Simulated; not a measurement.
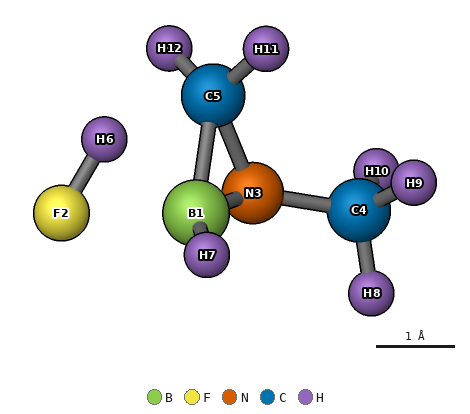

Figure 1. The input geometry (ball-and-stick view, seen at a tilt; atoms are numbered from 1 in the order of the input). Bond lengths as drawn: B–C 1.64 Å, B–H 1.18 Å, B–N 1.38 Å, C–H 1.09 to 1.10 Å, C–N 1.43 to 1.47 Å and F–H 1.10 Å.

**Single-point calculation of C₂H₇BFN**

C₂H₇BFN, computed with RKS PBE0-D4/def2-SVP.

The geometry is a transition state. The reaction was set up to form F2–H6 and B1–C5 and to break B1–F2 and C5–H6 (atoms counted from 1 in the order of the input); sticks are drawn by distance alone. The geometry comes from this level: PBE0-D4/def2-TZVP.

The input:
```yaml
crystal:
  periodic: [false, false, false]
  atoms:
    - {symbol: B, position_ang: [-0.209000, -0.627106, -0.925507]}
    - {symbol: F, position_ang: [1.117583, -1.421829, -1.757342]}
    - {symbol: N, position_ang: [0.085959, -0.295547, 0.385063]}
    - {symbol: C, position_ang: [-0.715057, 0.025952, 1.531052]}
    - {symbol: C, position_ang: [0.665350, 0.699414, -0.526837]}
    - {symbol: H, position_ang: [1.141608, -0.334836, -1.587946]}
    - {symbol: H, position_ang: [-1.158439, -0.849635, -1.597624]}
    - {symbol: H, position_ang: [-1.221636, -0.877204, 1.876237]}
    - {symbol: H, position_ang: [-1.477221, 0.785927, 1.312060]}
    - {symbol: H, position_ang: [-0.088697, 0.395845, 2.346611]}
    - {symbol: H, position_ang: [0.122258, 1.636471, -0.672022]}
    - {symbol: H, position_ang: [1.737291, 0.862549, -0.383745]}
basis:
  gaussian: {orbitals: def2-SVP}
hamiltonian: {xc: pbe0, dispersion: d4}
```

Launched with:
```bash
dft run in.yaml --threads 4 --pin off --events-out ev --progress --plain --max-ram 9574MiB
```

The program's output:
```
Functional definition: PBE0
  name "PBE0"
  cite "Adamo & Barone, J. Chem. Phys. 110, 6158 (1999) doi:10.1063/1.478522"
  cite "Perdew, Burke & Ernzerhof, Phys. Rev. Lett. 77, 3865 (1996) doi:10.1103/PhysRevLett.77.3865"
  parent pbe
  parameter a = 0.25
  parameter kappa = 0.804
  parameter beta = 0.06672455060314922
  exchange = (1 - a)*pbe_x(kappa = kappa, mu = beta*pi^2/3) + a*exact_x
  correlation = pbe_c(beta = beta)
1196 factors; their error is unknown
mean field evaluation 1: about -7051.1744 eV, gradient 4.9e1 eV
mean field evaluation 2: about -7047.8856 eV, gradient 6.2e1 eV
mean field evaluation 4: about -7056.6391 eV, gradient 2.5e0 eV
mean field evaluation 8: about -7056.6485 eV, gradient 7.0e-2 eV
mean field evaluation 16: about -7056.6358 eV, gradient 2.2e-5 eV
mean field -7056.63577923 eV, -259.3265817272 hartree, gradient 2.2e-5 eV, S^2 0.000000; 0 other end points of the search recorded, 0 dependent functions left out
reference -7056.63580470 eV, -259.3265826633 hartree; 20, 20 occupied and 85, 85 virtual orbitals, 1196 factors
Total energy: -7056.79980137 eV, -259.3326094297 hartree
```

Key numbers:

| quantity | value |
| --- | --- |
| outcome | converged |
| total energy | −7056.7998 eV |
| mean-field energy | −7056.6358 eV |
| dispersion energy | −0.1640 eV |
| SCF solution under orbital rotations | stable |
| hardware | 4 threads of Arm Neoverse V2, 23 GiB of memory available, shared host |
| wall time | 0.75 s (CPU time 2.5 s) |
| peak memory | 0.47 GiB |
